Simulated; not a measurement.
# MgO: from ε₂ to the dielectric constant ε∞

Periclase (MgO), cubic, space group Fm3̄m (No. 225), with a = 4.217 Å. The run used PBE, from independent transitions between the bands, on a mesh of 14 × 14 × 14 k-points, with Gaussian lines of 0.83 eV full width.

All transitions between bands add to the electrons' share of the dielectric constant, ε∞, each weighted by the inverse of its energy.

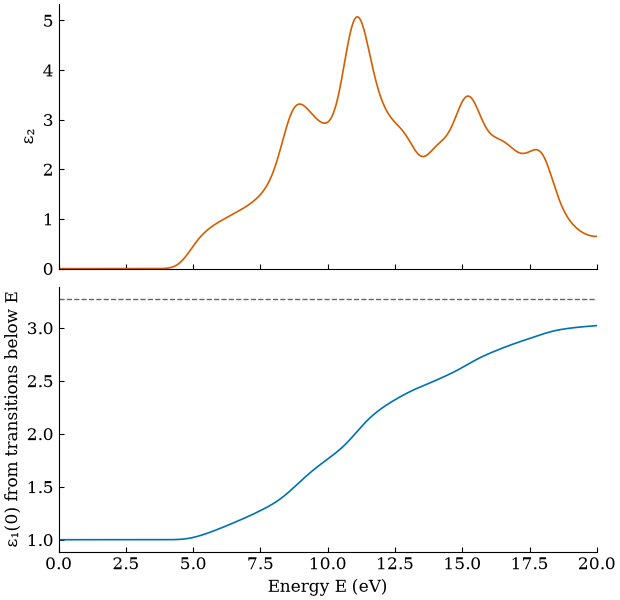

The lower curve adds up the transitions by ε₁(0) = 1 + (2/π) ∫ ε₂(E)/E dE, from zero to the energy on the axis. The dashed line marks where the run's own curve of ε₁ starts, 3.27. Half of what exceeds 1 is reached at 11.5 eV; transitions above 15 eV add 0.64. The integral ends at 3.02; the missing 0.25 belongs to transitions beyond the plot. Weighted with E instead of 1/E, the same integral counts electrons: up to 20 eV it comes to 3.9 electrons for each MgO.

Local fields, left out here, as a rule lower ε∞. No excitons are included, and in a crystal with so wide a gap they dominate the measured onset. PBE as a rule gives too small a gap, and with it too large a dielectric constant.

Values given without a source come from calculations.

Run time: 3.4 s on 8 threads of Arm Neoverse N1, shared host (SCF and optical response, PBE, MgO, 2 atoms, k-mesh 4×4×4, cutoff 420 eV, dense mesh 14×14×14).
